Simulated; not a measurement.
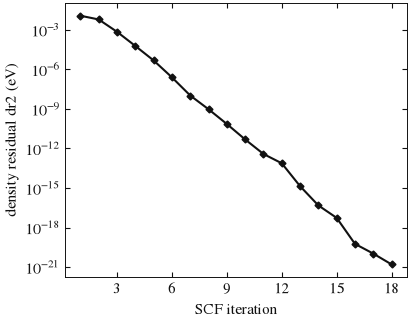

The plot shows the SCF iterations of a calculation: density residual dr2. The starting density is a sum of atomic densities corrected by a trained network.

Ti3Al (8 atoms in the cell), run with an electronic-structure code.

```
crystal:
  lattice:
    - [5.7558645157, -0.0009820251, 9.8616e-06]
    - [-2.8787889109, 4.9850312761, -8.1141e-05]
    - [1.58525e-05, -5.55441e-05, 4.6556319694]
  atoms:
    - { symbol: Ti, position: [0.8301436676, 0.1698319595, 0.2499920189] }
    - { symbol: Ti, position: [0.6606000781, 0.8302819237, 0.7499994634] }
    - { symbol: Ti, position: [0.8302111719, 0.6604812069, 0.2500048487] }
    - { symbol: Ti, position: [0.1698517989, 0.8301664573, 0.7500015731] }
    - { symbol: Ti, position: [0.3394052372, 0.1697237363, 0.2500014285] }
    - { symbol: Ti, position: [0.1697915971, 0.3395213455, 0.7500017541] }
    - { symbol: Al, position: [0.333321255, 0.666663952, 0.2499988261] }
    - { symbol: Al, position: [0.6666751942, 0.3333294187, 0.7500000872] }
basis:
  ecutwfc: 420
kpoints:
  mp_grid: { grid: [6, 6, 8] }
hamiltonian:
  xc: pbe
scf:
  occupations: { method: gaussian, width: 0.15 }
  convergence: { dr2_threshold: 1.0e-20 }
  max_iter: 60
output:
  forces: true
  eigenvalues: true
  stress: true
```

Run as:
```bash
dft run input.yaml --threads 2 --pin off --max-ram 5120MiB --backend cpu --events-out ev --progress --plain --runs-dir out
```

How did this run end?

It converged, after 18 iterations. The residual falls at every step.

What is the residual at the start and at the end?

It starts near 0.01 and ends near 2 × 10⁻²¹ eV.

Is anything amiss with this input?

The input holds an odd setting (a threshold meant to be out of reach), but it does no harm here.

The run behind this (8 atoms in its input) took 35 s on 2 threads of Intel Xeon Platinum 8488C (Sapphire Rapids), with a peak memory of 0.92 GiB. The host was shared, so the time is rough. The program was a development build.
